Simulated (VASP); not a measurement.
# Structure of TiAl₃

TiAl₃ (space group I4/mmm, No. 139), a = 3.791 Å and c = 8.485 Å. This is the relaxed structure, by PBE with D3(BJ) dispersion in VASP.

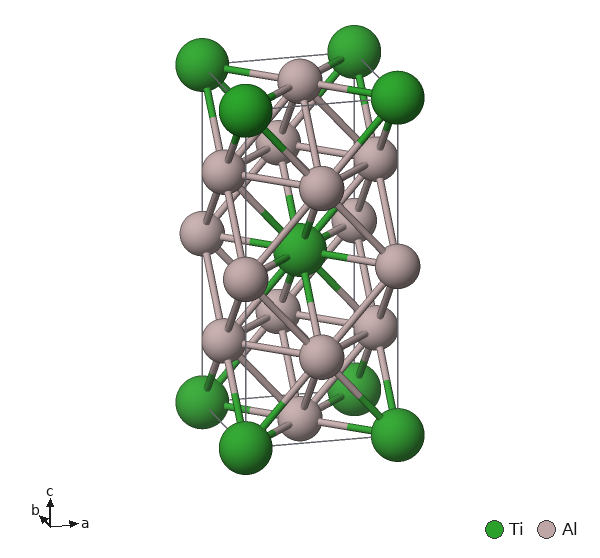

The picture shows more atoms than one cell owns: a corner is shared by eight cells, an edge by four and a face by two. That gives:

```
element        place  drawn  share of each  atoms
     Ti  at a corner      8            1/8      1
     Ti       inside      1              1      1
     Al   on an edge      4            1/4      1
     Al    on a face     10            1/2      5
```

So the cell holds 2 Ti and 6 Al, which is two formula units of TiAl₃.

Its volume is 121.96 Å³ and the atoms in it weigh 257.62 u, so the density is 257.62 × 1.6605 / 121.96 = 3.51 g/cm³.

The structure is taken as given: this run doesn't tell whether it is the form that the compound takes at room conditions.

Run time: 18 min on 2 MPI ranks of AMD EPYC 7R43 (Zen 3), shared host (VASP, cell relaxation, PBE+D3(BJ), spin-polarised, TiAl3, 4 atoms, k-mesh 7×7×8, cutoff 400 eV).
